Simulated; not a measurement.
# Electron–phonon coupling along the phonon dispersion of LuH₂

LuH₂, cubic, space group Fm3̄m (No. 225), a = 4.958 Å. Computed with PBEsol: phonons by linear response on 4 × 4 × 4 wavevectors and couplings interpolated to a 24 × 24 × 24 mesh, at the computed lattice constants. The area of each dot shows the half width of that phonon.

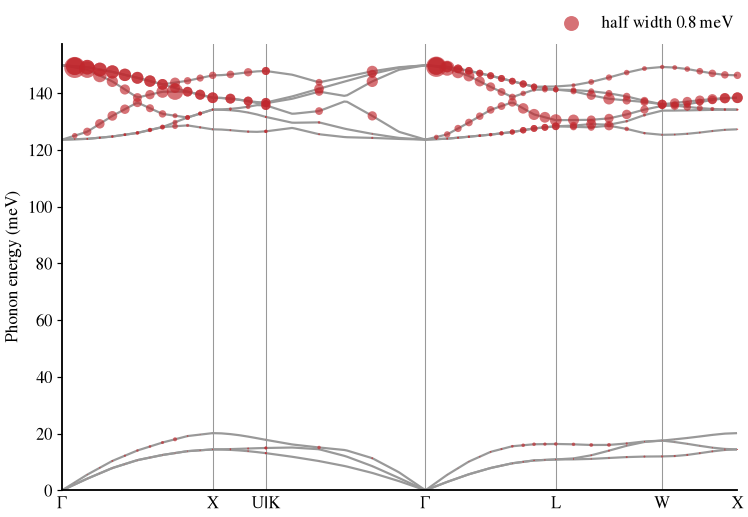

Phonons decay into electron–hole pairs, which gives them a width. The largest half width on these lines is 1.6 meV, for a phonon of 149.0 meV between Γ and X, about 8 % of the way from Γ. Dots stand at the 42 wavevectors for which widths are at hand; bare stretches of the lines say nothing on damping. Summed over the whole zone the coupling constant is λ = 0.26.

The run (DFPT phonons and electron-phonon coupling, PBEsol, LuH2, 3 atoms, k-mesh 20×20×20, cutoff 420 eV, q-mesh 4×4×4, dense mesh 24×24×24) took 45 s on 1 × NVIDIA GB200 (shared by up to 2 runs) with 16 threads of Arm Neoverse V2, shared host.
